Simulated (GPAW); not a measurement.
Two runs on KI (Fm-3m).

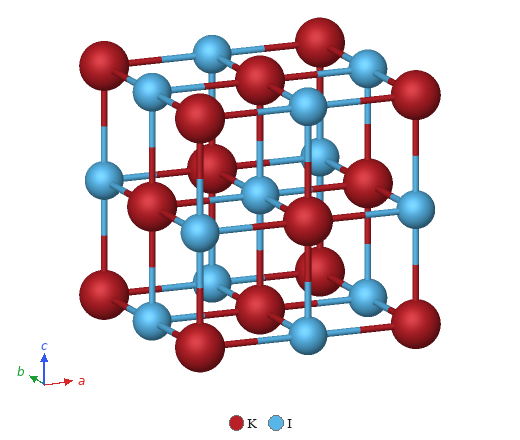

The structure (potassium red, iodine blue). Some periodic images of atoms are drawn too.

Symmetry: Fm-3m, No. 225, cubic system. Conventional cell: a = 7.066 Å, b = 7.066 Å, c = 7.066 Å, α = 90.00°, β = 90.00°, γ = 90.00°. K has 6 I at 3.53 Å nearest. I has 6 K at 3.53 Å nearest. Farther neighbours and most contacts between anions are not listed.

```xyz
2
Lattice="0.0000 3.5328 3.5328 3.5328 0.0000 3.5328 3.5328 3.5328 0.0000" Properties=species:S:1:pos:R:3 pbc="T T T"
K     0.0000    0.0000    0.0000
I     3.5328    3.5328    3.5328
```

The cell and positions come from the Crystallography Open Database and are kept as given unless a step says otherwise. Spin-orbit coupling is left out unless a run names it.

The first (GPAW, G0W0 on PBE, PAW, 4×4×4 mesh, 463 bands, screening to 175 eV, Godby-Needs plasmon pole) moved the gap on the mesh from 3.98 eV to 6.14 eV.

**Question.** What gap does the second give (GPAW, G0W0 on PBE, PAW, 4×4×4 mesh, 463 bands, screening to 175 eV, multipole)?

6.11 eV, that is −0.03 eV from the first. These two treatments agree here; that need not hold for other pole counts or grids.

These stock PAW sets were not made for GW; the filled d or f shell of I lies in the frozen core, which bears on start and correction.

In the G0W0 run levels were corrected at 1 k point alone, so a gap called «on the mesh» is the least over those, and an edge elsewhere would be missed.

Measured cost of this study's runs, whether or not they are used above (GPAW, PBE, KI, 2 atoms, k-mesh 4×4×4, cutoff 450 eV), all on 4 MPI ranks of Arm Neoverse V2, shared host:

| run | bands | screening cutoff | frequencies | wall time |
| --- | --- | --- | --- | --- |
| states at fixed density | 473 | – | – | 20 s |
| G0W0 | 463 | 175 eV | plasmon pole | 3.9 min |
| G0W0 | 463 | 175 eV | – | 9.7 min |

Each time is that of one step. Some steps read the files of earlier runs, which need not all be listed here.

[Paths, hosts, dates, memory and timing lines, banners, echoed tables and standing remarks are left out of the program output.]

[Logs are printed without paths, hosts, clocks, repeated set-up lines and the standing remarks that a program may print on its own settings, such as how far it seeks lower states.]

[Runs of the session that timed out or met a known fault of the program may be left out.]

[Hosts, paths, dates, database ids (printed as entryN), source tags and the programs' standing remarks are cut or masked in the printed files.]
